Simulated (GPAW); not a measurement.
Consider TaSe2 (R3m).

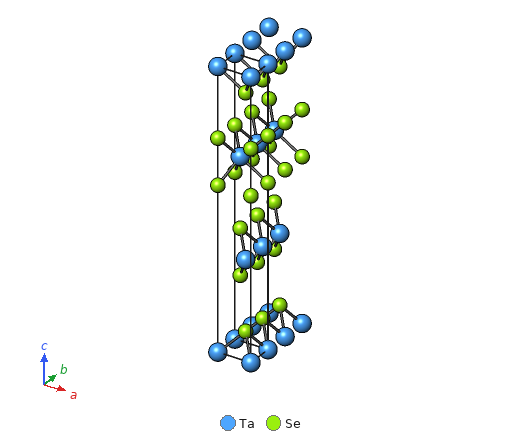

The structure (tantalum blue, selenium green). Bonds to atoms that aren't drawn are left out. 1×3×1 conventional cells are drawn. Some periodic images of atoms are drawn too.

```
Ta Se
1.0
     1.73590    1.00222    6.73927
    -1.73590    1.00222    6.73927
     0.00000   -2.00445    6.73927
Ta Se
1 2
Cartesian
  0.0000 0.0000 20.2165
  0.0000 0.0000 11.8107
  0.0000 0.0000 15.1409
```

Absorber: atom 2, with 3 Ta at 2.61 Å (pyramidal, site symmetry 3m). Method: GPAW, LDA, excited-electron core hole (neutral cell), 9-atom cell with 6.0 Å between holes, 4×4×3 k points, dipole transitions, Gaussian full width 2.33 eV up to 4 eV, rising linearly to 3.5 eV at 25 eV, without spin-orbit coupling.

**Question.** Predict the near-edge structure at the Se K edge.

Main maxima up to 30 eV above the zero (height): 3.0 eV (1.69), 11.4 eV (1.35) and 25.4 eV (0.99). A K edge sees empty p states; the first features are Se p mixed into the empty d states of the Ta neighbours, and the broad ones above probably into the cations' higher empty bands. 

The Se K spectrum (energy from the lowest empty level; intensity scaled to a mean of 1 over the first 20 eV; polarised curves are means over the symmetry-equivalent atoms):

| E (eV) | isotropic | ε ⊥ c | ε ∥ c |
| --- | --- | --- | --- |
| -2.0 | 0.01 | 0.01 | 0.01 |
| -0.5 | 0.06 | 0.06 | 0.06 |
| 1.0 | 0.47 | 0.56 | 0.28 |
| 2.5 | 1.58 | 1.80 | 1.15 |
| 4.0 | 1.35 | 1.34 | 1.37 |
| 5.5 | 0.76 | 0.65 | 0.97 |
| 7.0 | 0.81 | 0.66 | 1.11 |
| 8.5 | 1.10 | 0.98 | 1.34 |
| 10.0 | 1.24 | 1.29 | 1.14 |
| 11.5 | 1.35 | 1.43 | 1.20 |
| 13.0 | 1.19 | 1.20 | 1.16 |
| 14.5 | 0.90 | 0.92 | 0.84 |
| 16.0 | 0.76 | 0.80 | 0.68 |
| 17.5 | 0.79 | 0.82 | 0.72 |
| 19.0 | 0.82 | 0.82 | 0.82 |
| 20.5 | 0.82 | 0.81 | 0.85 |
| 22.0 | 0.86 | 0.83 | 0.92 |
| 23.5 | 0.93 | 0.89 | 1.00 |
| 25.0 | 0.98 | 0.97 | 1.00 |
| 26.5 | 0.97 | 0.99 | 0.93 |
| 28.0 | 0.94 | 0.96 | 0.90 |
| 29.5 | 0.92 | 0.90 | 0.97 |
| 31.0 | 0.93 | 0.88 | 1.04 |

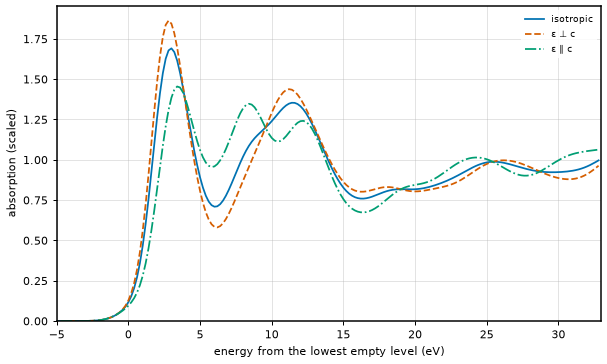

The Se K edge.

The script folds with a Gaussian, whereas the core hole's own line is a Lorentzian, so the onset is too steep and the first peak too high. The primitive cell holds an odd number of electrons, so a spin-paired run has to come out metallic; that is right for a metal, but some such compounds are magnetic or distorted insulators. The crystal has 2 inequivalent Se sites and not all are shown here, while a measurement adds them all. The holes are only 6.0 Å apart, so the shape is probably not converged with cell size; no larger cell was run here. The structure is a computed Materials Project entry and may be a hypothetical form.

Measured cost of the runs behind these results (GPAW, LDA, TaSe2, cutoff 430 eV), all on 2 MPI ranks of Arm Neoverse V1, shared host:

| run | atoms | k-mesh | spectrum's k-mesh | empty bands | core hole | wall time |
| --- | --- | --- | --- | --- | --- | --- |
| SCF | 3 | 8×8×8 | – | – | – | 2.8 min |
| core-level spectrum | 9 | 3×3×3 | 4×4×3 | 143 | XCH | 6.2 min |

[Banner, clock and machine lines of the logs are left out without a mark of their own.]

[Logs are printed without paths, hosts, clocks, repeated set-up lines and the standing remarks that a program may print on its own settings, such as how far it seeks lower states.]

[Hosts, paths, dates, database ids (printed as entryN), source tags and the programs' standing remarks are cut or masked in the printed files.]

[Lists of maxima count a maximum above −3 eV only where it reaches 4 % of the highest in the window and stands out from its surroundings by 2 % of it (1.5 % where it reaches 55 %); shoulders and weaker maxima are passed over, and of the rest the first, up to two pre-edge ones and the few strongest are named.]
